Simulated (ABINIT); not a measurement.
# A GW run on Cu2O (Cuprite) in ABINIT, with inputs changed

Aim: change inputs of a GW run on Cu2O (Cuprite) and see what moves.

Program: ABINIT 10.8.3. Level of theory: LDA and many-body steps on it, plane waves. Results are calculated unless marked as measured.

The database entry behind the starting cell differs from later determinations by our own check (0.1 to 0.3 % short, probably kX units), so it need not match the best structure at ambient conditions.

In doubt: a PseudoDojo file used here is known to give poor structures and forces, which bears on pressures, cells, forces and phonons.

**1. Set-up**

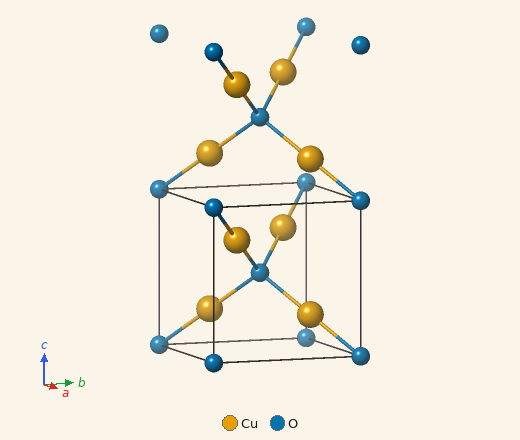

Start, viewed slightly off an axis; copper orange, oxygen blue. 1×1×2 cells are drawn. Bonds to atoms that aren't drawn are left out. Some periodic images of atoms are drawn too.

As a file:

```cif
data_structure
_symmetry_space_group_name_H-M 'P 1'
_symmetry_Int_Tables_number 1
_cell_length_a 4.2600
_cell_length_b 4.2600
_cell_length_c 4.2600
_cell_angle_alpha 90.000
_cell_angle_beta 90.000
_cell_angle_gamma 90.000
_cell_volume 77.31
loop_
_atom_site_label
_atom_site_type_symbol
_atom_site_fract_x
_atom_site_fract_y
_atom_site_fract_z
_atom_site_occupancy
Cu1 Cu 0.25000 0.25000 0.25000 1
Cu2 Cu 0.25000 0.75000 0.75000 1
Cu3 Cu 0.75000 0.75000 0.25000 1
Cu4 Cu 0.75000 0.25000 0.75000 1
O5 O 0.00000 0.00000 0.00000 1
O6 O 0.50000 0.50000 0.50000 1
```

The cell and positions come from the Crystallography Open Database and are kept as given unless a step says otherwise.

**2. Screening, 4×4×4 mesh, 91 bands, screening to 108.8 eV**

This step: ABINIT 10.8.3; RPA screening on LDA, plane waves, norm-conserving pseudopotentials.

The RPA dielectric matrix is built and inverted for each q.

run.abi

```
acell 3*1.0 Angstrom
rprim 
  4.260000000000 0.000000000000 0.000000000000
  0.000000000000 4.260000000000 0.000000000000
  0.000000000000 0.000000000000 4.260000000000
ntypat 2
znucl 29 8
natom 6
typat 1 1 1 1 2 2
xred 
  0.250000000000 0.250000000000 0.250000000000
  0.250000000000 0.750000000000 0.750000000000
  0.750000000000 0.750000000000 0.250000000000
  0.750000000000 0.250000000000 0.750000000000
  0.000000000000 0.000000000000 0.000000000000
  0.500000000000 0.500000000000 0.500000000000
pp_dirpath "pseudos"
pseudos "Cu.upf, O.upf"
ecut 38
ngkpt 4 4 4
nshiftk 1
shiftk 0 0 0
kptopt 1
chksymbreak 0
istwfk *1
occopt 1
irdwfk 1
optdriver 3
nband 91
ecuteps 4
inclvkb 2
awtr 1
symchi 1
indata_prefix "in"
outdata_prefix "out"
tmpdata_prefix "tmp"
```

Launch:

```console
OMP_NUM_THREADS=1 mpirun -n 8 abinit run.abi > log
```

What it wrote:

```text
.Version 10.8.3 of ABINIT. v10.8.2 released Aug 2026.

 Symmetries : space group Pn -3 m (#224); Bravais cP (primitive cubic)
[... echo of the input left out ...]
== DATASET  1 ==================================================================
-   mpi_nproc: 8, omp_nthreads: 1 (-1 if OMP is not activated)

--- !DatasetInfo
iteration_state: {dtset: 1, }
dimensions: {natom: 6, nkpt: 10, mband: 91, nsppol: 1, nspinor: 1, nspden: 1, mpw: 5904, }
cutoff_energies: {ecut:  38.0, pawecutdg:  -1.0, }
electrons: {nelect:   8.80000000E+01, charge:   0.00000000E+00, occopt:   1.00000000E+00, tsmear:   1.00000000E-02, }

 SCREENING: Calculation of the susceptibility and dielectric matrices

 Based on a program developped by R.W. Godby, V. Olevano, G. Onida, and L. Reining.
 Incorporated in ABINIT by V. Olevano, G.-M. Rignanese, and M. Torrent.
.Using double precision arithmetic ; gwpc =  8

[... cell and pseudopotentials left out ...]
--------------------------------------------------------------------------------

 ==== K-mesh for the wavefunctions ====
 Number of points in the irreducible wedge :    10
[... list of points left out ...]
 Together with 48 symmetry operations and time-reversal symmetry
 yields    64 points in the full Brillouin Zone.

 ==== Q-mesh for the screening function ====
 Number of points in the irreducible wedge :    10
[... list of points left out ...]
 Together with 48 symmetry operations and time-reversal symmetry
 yields    64 points in the full Brillouin Zone.

 setmesh: FFT mesh size selected  =    30x   30x   30
          total number of points  =        27000

 vcoul_init : cutoff-mode = AUXILIARY_FUNCTION
 q-points for optical limit:   1
     1)      0.000010    0.000020    0.000030

- screening: taking advantage of time-reversal symmetry
- Maximum band index for partially occupied states nbvw = 44
- Remaining bands to be divided among processors   nbcw = 47
- Number of bands treated by each node ~5

 Number of electrons calculated from density =   88.0000; Expected =   88.0000
 average of density, n =  0.168678
 r_s =    1.1228
 omega_plasma =   39.6172 [eV]

 calculating chi0 at frequencies [eV] :
  1    0.000000E+00    0.000000E+00
  2    0.000000E+00    3.961724E+01

--------------------------------------------------------------------------------
  q-point number  1        q = ( 0.000000, 0.000000, 0.000000) [r.l.u.]
--------------------------------------------------------------------------------
[... chi0 elements left out ...]
 For q-point:  0.000010 0.000020 0.000030
  dielectric constant =  11.3923
  dielectric constant without local fields =  11.9798

  Average fulfillment of the sum rule on Im[epsilon] for q-point    1 :     19.60  [%]
[... wings left out ...]
  q-point number  2        q = ( 0.250000, 0.000000, 0.000000) [r.l.u.]
--------------------------------------------------------------------------------
[... chi0 elements left out ...]
  Average fulfillment of the sum rule on Im[epsilon] for q-point    2 :     26.58  [%]

 [... 8 further q-points ...]
```

Wall time 38 s (8 MPI ranks of Arm Neoverse V2, shared host); peak memory 2.8 GiB; 5.1 min of CPU time.

This step gave:

```
ε∞ with local fields, on this mesh, along the program's q direction : 11.39
the same without local fields                                       : 11.98
plasma frequency                                                    : 39.62 eV
plane waves in the screening matrix                                 : 203
```

Local fields lower ε∞ by 5 %.

**3. Base**

The self-energy is evaluated for the states that the input lists, and the levels follow from it, in one-shot runs by the linearised quasiparticle equation.

This step: G0W0 on LDA, plane waves, norm-conserving pseudopotentials.

run.abi, as its differences from that of step 2:

```diff
@@ -27,8 +27,15 @@
 irdwfk 1
-optdriver 3
+optdriver 4
 nband 91
+gwcalctyp 0
+ecutsigx 38
+symsigma 1
+nkptgw 1
+kptgw 
+  0.0000000000 0.0000000000 0.0000000000
+bdgw 
+  42 47
 ecuteps 4
-inclvkb 2
-awtr 1
-symchi 1
+irdscr 1
+ppmodel 1
 indata_prefix "in"
```

What it wrote:

```text
.Version 10.8.3 of ABINIT. v10.8.2 released Aug 2026.

 Symmetries : space group Pn -3 m (#224); Bravais cP (primitive cubic)
[... echo of the input left out ...]
== DATASET  1 ==================================================================
-   mpi_nproc: 8, omp_nthreads: 1 (-1 if OMP is not activated)

--- !DatasetInfo
iteration_state: {dtset: 1, }
dimensions: {natom: 6, nkpt: 10, mband: 91, nsppol: 1, nspinor: 1, nspden: 1, mpw: 5904, }
cutoff_energies: {ecut:  38.0, pawecutdg:  -1.0, }
electrons: {nelect:   8.80000000E+01, charge:   0.00000000E+00, occopt:   1.00000000E+00, tsmear:   1.00000000E-02, }

 SIGMA: Calculation of the GW corrections

 Based on a program developped by R.W. Godby, V. Olevano, G. Onida, and L. Reining.
 Incorporated in ABINIT by V. Olevano, G.-M. Rignanese, and M. Torrent.
.Using double precision arithmetic ; gwpc =  8

[... cell and pseudopotentials left out ...]
--------------------------------------------------------------------------------

 ==== K-mesh for the wavefunctions ====
 Number of points in the irreducible wedge :    10
[... list of points left out ...]
 Together with 48 symmetry operations and time-reversal symmetry
 yields    64 points in the full Brillouin Zone.

 ==== Q-mesh for screening function ====
 Number of points in the irreducible wedge :    10
[... list of points left out ...]
 Together with 48 symmetry operations and time-reversal symmetry
 yields    64 points in the full Brillouin Zone.

 vcoul_init : cutoff-mode = AUXILIARY_FUNCTION
 q-points for optical limit:   1
     1)      0.000010    0.000020    0.000030
 setmesh: FFT mesh size selected  =    48x   48x   48
          total number of points  =       110592

 Number of electrons calculated from density =   88.0000; Expected =   88.0000
 average of density, n =  0.168678
 r_s =    1.1228
 omega_plasma =   39.6172 [eV]

 === KS Band Gaps ===
  >>>> For spin  1
   Minimum direct gap =   0.5079 [eV], located at k-point      :   0.0000  0.0000  0.0000
   Fundamental gap    =   0.5079 [eV], Top of valence bands at :   0.0000  0.0000  0.0000
                                       Bottom of conduction at :   0.0000  0.0000  0.0000
 SIGMA fundamental parameters:
 PLASMON POLE MODEL  1
 number of plane-waves for SigmaX                 5743
 number of plane-waves for SigmaC and W            203
 number of plane-waves for wavefunctions          5743
 number of bands                                    91
 number of independent spin polarizations            1
 number of spinorial components                      1
 number of k-points in IBZ                          10
 number of q-points in IBZ                          10
 number of symmetry operations                      48
 number of k-points in BZ                           64
 number of q-points in BZ                           64
 number of frequencies for dSigma/dE                 9
 frequency step for dSigma/dE [eV]                0.25
 number of omega for Sigma on real axis              0
 max omega for Sigma on real axis  [eV]           0.00
 zcut for avoiding poles [eV]                     0.10

 EPSILON^-1 parameters (SCR file):
 dimension of the eps^-1 matrix on file            203
 dimension of the eps^-1 matrix used               203
 number of plane-waves for wavefunctions          5743
 number of bands                                    91
 number of q-points in IBZ                          10
 number of frequencies                               2
 number of real frequencies                          1
 number of imag frequencies                          1

 matrix elements of self-energy operator (all in [eV])

 Perturbative Calculation

--- !SelfEnergy_ee
iteration_state: {dtset: 1, }
kpoint     : [   0.000,    0.000,    0.000, ]
spin       : 1
KS_gap     :    0.508
QP_gap     :    1.353
Delta_QP_KS:    0.845
data: !SigmaeeData |
     Band     E0 <VxcDFT>   SigX SigC(E0)      Z dSigC/dE  Sig(E)    E-E0       E
       42   5.725 -29.288 -35.274   6.256   0.734  -0.363 -29.090   0.198   5.923
       43   5.725 -29.288 -35.274   6.256   0.734  -0.363 -29.090   0.198   5.923
       44   5.725 -29.288 -35.274   6.256   0.734  -0.363 -29.090   0.198   5.923
       45   6.232 -27.936 -25.506  -1.028   0.744  -0.344 -26.893   1.043   7.276
       46   6.919 -10.402  -6.506  -3.077   0.815  -0.227  -9.734   0.668   7.586
       47   6.919 -10.402  -6.506  -3.077   0.815  -0.227  -9.734   0.668   7.586

== END DATASET(S) ==============================================================
================================================================================

 -outvars: echo values of variables after computation  --------
           etotal      0.0000000000E+00
            nband          91
             nkpt          10
          spgroup         224
 [... the other variables as echoed above ...]

 Calculation completed.
```

Run time: 4.1 s. Hardware: 8 MPI ranks; peak memory 1.9 GiB; 32 s of CPU time.

Numbers from this step:

- G0W0 gap on the points computed: 1.353 eV
- starting gap on the mesh: 0.5080 eV
- k of the valence top: 0, 0, 0
- k of the conduction bottom: 0, 0, 0
- Z at the valence top: 0.734
- Z at the conduction bottom: 0.744
- least direct G0W0 gap on the computed points: 1.353 eV

The gap on the mesh goes from 0.51 eV to 1.35 eV, a correction of +0.84 eV.

**4. Broadening of the poles**

run.abi, as its differences from that of step 3:

```diff
@@ -40,2 +40,3 @@
 ppmodel 1
+zcut 0.01 eV
 indata_prefix "in"
```

What it wrote:

```text
.Version 10.8.3 of ABINIT. v10.8.2 released Aug 2026.

 Symmetries : space group Pn -3 m (#224); Bravais cP (primitive cubic)
[... echo of the input left out ...]
== DATASET  1 ==================================================================
-   mpi_nproc: 8, omp_nthreads: 1 (-1 if OMP is not activated)

--- !DatasetInfo
iteration_state: {dtset: 1, }
dimensions: {natom: 6, nkpt: 10, mband: 91, nsppol: 1, nspinor: 1, nspden: 1, mpw: 5904, }
cutoff_energies: {ecut:  38.0, pawecutdg:  -1.0, }
electrons: {nelect:   8.80000000E+01, charge:   0.00000000E+00, occopt:   1.00000000E+00, tsmear:   1.00000000E-02, }

 SIGMA: Calculation of the GW corrections

 Based on a program developped by R.W. Godby, V. Olevano, G. Onida, and L. Reining.
 Incorporated in ABINIT by V. Olevano, G.-M. Rignanese, and M. Torrent.
.Using double precision arithmetic ; gwpc =  8

[... cell and pseudopotentials left out ...]
--------------------------------------------------------------------------------

 ==== K-mesh for the wavefunctions ====
 Number of points in the irreducible wedge :    10
[... list of points left out ...]
 Together with 48 symmetry operations and time-reversal symmetry
 yields    64 points in the full Brillouin Zone.

 ==== Q-mesh for screening function ====
 Number of points in the irreducible wedge :    10
[... list of points left out ...]
 Together with 48 symmetry operations and time-reversal symmetry
 yields    64 points in the full Brillouin Zone.

 vcoul_init : cutoff-mode = AUXILIARY_FUNCTION
 q-points for optical limit:   1
     1)      0.000010    0.000020    0.000030
 setmesh: FFT mesh size selected  =    48x   48x   48
          total number of points  =       110592

 Number of electrons calculated from density =   88.0000; Expected =   88.0000
[...]
number of k-points in BZ                           64
 number of q-points in BZ                           64
 number of frequencies for dSigma/dE                 9
 frequency step for dSigma/dE [eV]                0.25
 number of omega for Sigma on real axis              0
 max omega for Sigma on real axis  [eV]           0.00
 zcut for avoiding poles [eV]                     0.01

 EPSILON^-1 parameters (SCR file):
 dimension of the eps^-1 matrix on file            203
 dimension of the eps^-1 matrix used               203
 number of plane-waves for wavefunctions          5743
 number of bands                                    91
 number of q-points in IBZ                          10
 number of frequencies                               2
 number of real frequencies                          1
 number of imag frequencies                          1

 matrix elements of self-energy operator (all in [eV])

 Perturbative Calculation

--- !SelfEnergy_ee
iteration_state: {dtset: 1, }
kpoint     : [   0.000,    0.000,    0.000, ]
spin       : 1
KS_gap     :    0.508
QP_gap     :    1.353
Delta_QP_KS:    0.845
data: !SigmaeeData |
     Band     E0 <VxcDFT>   SigX SigC(E0)      Z dSigC/dE  Sig(E)    E-E0       E
       42   5.725 -29.288 -35.274   6.256   0.734  -0.363 -29.090   0.198   5.923
       43   5.725 -29.288 -35.274   6.256   0.734  -0.363 -29.090   0.198   5.923
       44   5.725 -29.288 -35.274   6.256   0.734  -0.363 -29.090   0.198   5.923
       45   6.232 -27.936 -25.506  -1.028   0.744  -0.344 -26.893   1.043   7.276
       46   6.919 -10.402  -6.506  -3.077   0.815  -0.227  -9.734   0.668   7.586
       47   6.919 -10.402  -6.506  -3.077   0.815  -0.227  -9.734   0.668   7.586

== END DATASET(S) ==============================================================
================================================================================

 -outvars: echo values of variables after computation  --------
           etotal      0.0000000000E+00
            nband          91
             nkpt          10
          spgroup         224
 [... the other variables as echoed above ...]

 Calculation completed.
```

Wall time 4.2 s (8 MPI ranks); peak memory 1.9 GiB; 33 s of CPU time.

Numbers from this step:

```yaml
g0w0_gap_on_the_points_computed: 1.353 eV
starting_gap_on_the_mesh: 0.5080 eV
k_of_the_valence_top: 0, 0, 0
k_of_the_conduction_bottom: 0, 0, 0
z_at_the_valence_top: 0.734
z_at_the_conduction_bottom: 0.744
least_direct_g0w0_gap_on_the_computed_points: 1.353 eV
```

Against G0W0 in ABINIT (4×4×4 mesh, 91 bands, screening to 108.8 eV, Godby-Needs plasmon pole), the gap moves by +0.000 eV.

**5. No symmetry in the self-energy**

run.abi, as its differences from that of step 4:

```diff
@@ -31,3 +31,3 @@
 ecutsigx 38
-symsigma 1
+symsigma 0
 nkptgw 1
@@ -40,3 +40,2 @@
 ppmodel 1
-zcut 0.01 eV
 indata_prefix "in"
```

What it wrote:

```text
.Version 10.8.3 of ABINIT. v10.8.2 released Aug 2026.

 Symmetries : space group Pn -3 m (#224); Bravais cP (primitive cubic)
[... echo of the input left out ...]
== DATASET  1 ==================================================================
-   mpi_nproc: 8, omp_nthreads: 1 (-1 if OMP is not activated)

--- !DatasetInfo
iteration_state: {dtset: 1, }
dimensions: {natom: 6, nkpt: 10, mband: 91, nsppol: 1, nspinor: 1, nspden: 1, mpw: 5904, }
cutoff_energies: {ecut:  38.0, pawecutdg:  -1.0, }
[...]
45   6.232 -27.936 -25.506  -1.028   0.744  -0.344 -26.893   1.043   7.276
       46   6.919 -10.402  -6.506  -3.077   0.815  -0.227  -9.734   0.668   7.586
       47   6.919 -10.402  -6.506  -3.077   0.815  -0.227  -9.734   0.668   7.586

== END DATASET(S) ==============================================================
================================================================================

 -outvars: echo values of variables after computation  --------
           etotal      0.0000000000E+00
            nband          91
             nkpt          10
          spgroup         224
 [... the other variables as echoed above ...]

 Calculation completed.
```

The job ended after 14 s (8 MPI ranks; peak memory 2.3 GiB; 1.9 min of CPU time).

Numbers from this step:

```yaml
g0w0_gap_on_the_points_computed: 1.353 eV
starting_gap_on_the_mesh: 0.5080 eV
k_of_the_valence_top: 0, 0, 0
k_of_the_conduction_bottom: 0, 0, 0
least_direct_g0w0_gap_on_the_computed_points: 1.353 eV
```

Against G0W0 in ABINIT (4×4×4 mesh, 91 bands, screening to 108.8 eV, Godby-Needs plasmon pole), the gap moves by +0.000 eV.

(Continued in part 2 of 2.)

[Paths, hosts, dates, memory and timing lines, banners, echoed tables and standing remarks are left out of the program output.]

[Logs are printed without paths, hosts, clocks, repeated set-up lines and the standing remarks that a program may print on its own settings, such as how far it seeks lower states.]

[Runs of the session that timed out or met a known fault of the program may be left out.]

[Hosts, paths, dates, database ids (printed as entryN), source tags and the programs' standing remarks are cut or masked in the printed files.]

[G0W0 gaps are taken among the corrected bands and points alone; a level outside them can change the order at an edge.]

[Where the unnamed code stands beside ABINIT at settings called matched, ABINIT's density can come from a denser mesh and the files from another edition; pairs whose starting gaps differed by over 0.03 eV were left out, so agreement reads better than it is.]
